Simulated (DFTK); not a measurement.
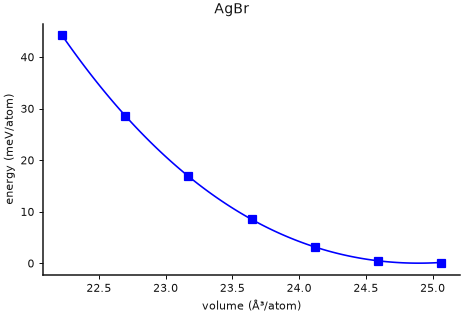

The picture above shows the energy against volume for AgBr, space group Fm-3m (No. 225).

The given structure:
```yaml
crystal:
  lattice:
    - [0.00000, 2.87015, 2.87015]
    - [2.87015, 0.00000, 2.87015]
    - [2.87015, 2.87015, 0.00000]
  atoms:
    - { symbol: Ag, position: [0.00000, 0.00000, 0.00000] }
    - { symbol: Br, position: [0.50000, 0.50000, 0.50000] }
```

Method: plane-wave DFT, no spin polarisation; energies at scaled volumes of the given cell, shape and fractions fixed, counted from the fit's minimum, third-order Birch-Murnaghan fit (DFTK 0.8.2). Level: PBE.

- k mesh: 8×8×8
- occupations: Fermi–Dirac
- smearing width: 0.05 eV
- potentials: dojo.nc.sr.pbe.v0_4_1.standard
- wave cutoff: 1116 eV

From this curve and the settings, what does the calculation give for the pressure at the same points?

The pressure falls from 5.90 GPa at volume 22.23 Å³/atom to −0.32 GPa at 25.06 Å³/atom, and changes sign near 24.86 Å³/atom.

```csv
volume (Å³/atom),pressure (GPa)
22.23,5.90
22.70,4.53
23.17,3.31
23.64,2.23
24.12,1.28
24.59,0.43
25.06,-0.32
```

Cost: the PBE equation of state behind this (2 atoms in its input) took 23 min of wall time on one thread of Intel Xeon Platinum 8259CL (Skylake/Cascade Lake). Command: `julia --threads=1 run.jl`. The host was shared with other jobs.
